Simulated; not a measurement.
# The crystal structure of SrMn₇O₁₂

SrMn₇O₁₂ in the cubic space group Im3̄, with a = 7.398 Å. Cell and atoms were relaxed with r²SCAN.

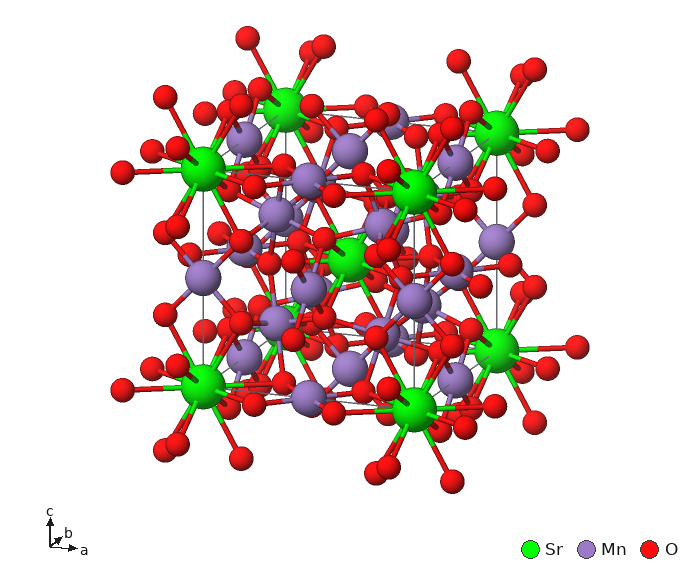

Thin lines mark the conventional cell. Atoms beyond the cell are drawn where they complete the neighbours of those inside.

Each Sr has twelve O neighbours, 2.66 Å away, at the corners of an icosahedron. Of the 14 Mn atoms in the cell, 8 have six O neighbours, 1.97 Å away, at the corners of an octahedron. The other 6 have four O neighbours, 1.93 Å away, in a flat square. No two SrO₁₂ icosahedra have an atom in common. Each O is bound to three Mn and one Sr. Taken together, the bonds run through the whole crystal in three dimensions.

With 2 formula units in a cell of 404.9 Å³ the density is 5.45 g/cm³. Whether SrMn₇O₁₂ takes this structure at room conditions isn't tested here.

Cost of the run (cell relaxation, r2SCAN, spin-polarised, SrMn7O12, 20 atoms, k-mesh 8×8×8, cutoff 500 eV): 6.8 min of wall time on 4 threads of Arm Neoverse V1, shared host.
